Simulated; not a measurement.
## Run report: CH5B2N, single-point calculation

The run: single-point calculation of CH5B2N. Method and program: RKS B3LYP-D4/def2-TZVPP.

The geometry comes from this level: PBE0-D4/def2-TZVP.

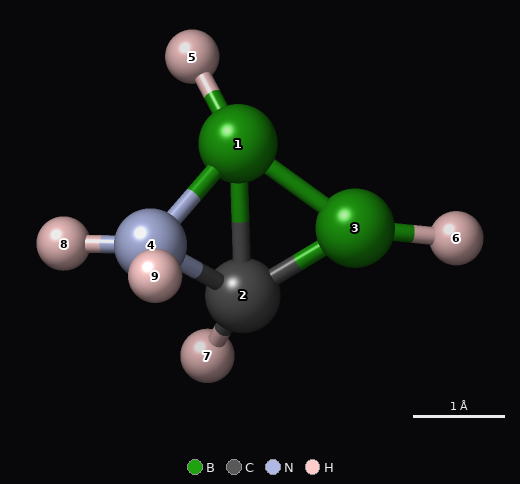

Fig. 1: The input geometry (ball-and-stick view, seen at a tilt; atoms are numbered from 1 in the order of the input).

**The input**
```yaml
crystal:
  periodic: [false, false, false]
  atoms:
    - {symbol: B, position_ang: [-0.918142, 0.305638, 0.195386]}
    - {symbol: C, position_ang: [0.746494, 0.124423, -0.245180]}
    - {symbol: B, position_ang: [0.333250, 1.146043, 0.736249]}
    - {symbol: N, position_ang: [-0.148071, -1.034726, -0.011061]}
    - {symbol: H, position_ang: [-1.927471, 0.441117, -0.428082]}
    - {symbol: H, position_ang: [0.772180, 2.205759, 1.036108]}
    - {symbol: H, position_ang: [1.357300, 0.054008, -1.141174]}
    - {symbol: H, position_ang: [-0.385186, -1.605247, -0.817475]}
    - {symbol: H, position_ang: [0.100881, -1.610232, 0.780108]}
basis:
  gaussian: {orbitals: def2-TZVPP}
hamiltonian: {xc: {name: B3LYP}, dispersion: d4}
```

Machine: 2 threads of AMD EPYC, 11 GiB of memory available, shared host.

Command:
```bash
dft run in.yaml --threads 2 --pin off --events-out ev --progress --plain --max-ram 4352MiB
```

**Output**
```
Functional definition: B3LYP
  name "B3LYP"
  cite "Stephens, Devlin, Chabalowski & Frisch, J. Phys. Chem. 98, 11623 (1994) doi:10.1021/j100096a001"
  cite "Becke, Phys. Rev. A 38, 3098 (1988) doi:10.1103/PhysRevA.38.3098"
  cite "Lee, Yang & Parr, Phys. Rev. B 37, 785 (1988) doi:10.1103/PhysRevB.37.785"
  cite "Vosko, Wilk & Nusair, Can. J. Phys. 58, 1200 (1980) doi:10.1139/p80-159"
  parameter a0 = 0.2
  parameter ax = 0.72
  parameter ac = 0.81
  exchange = (1 - a0 - ax)*slater_x + ax*b88_x + a0*exact_x
  correlation = (1 - ac)*vwn_rpa_c + ac*lyp_c
968 factors; their error is unknown
mean field evaluation 1: about -3952.3682 eV, gradient 6.0e1 eV
mean field evaluation 2: about -3943.7392 eV, gradient 8.4e1 eV
mean field evaluation 4: about -3961.0054 eV, gradient 5.9e0 eV
mean field evaluation 8: about -3961.1025 eV, gradient 7.6e-2 eV
mean field evaluation 16: about -3961.0959 eV, gradient 3.5e-5 eV
mean field -3961.09592640 eV, -145.5675903681 hartree, gradient 3.5e-5 eV, S^2 0.000000; 0 other end points of the search recorded, 0 dependent functions left out
reference -3961.09618172 eV, -145.5675997508 hartree; 14, 14 occupied and 180, 180 virtual orbitals, 968 factors
Total energy: -3961.32471303 eV, -145.5759981216 hartree
```

**Key numbers**

- outcome: converged
- total energy: −3961.3247 eV
- mean-field energy: −3961.0962 eV
- dispersion energy: −0.2285 eV
- SCF solution under orbital rotations: stable
- wall time: 2.5 s (CPU time 4.6 s)
- peak memory: 0.37 GiB
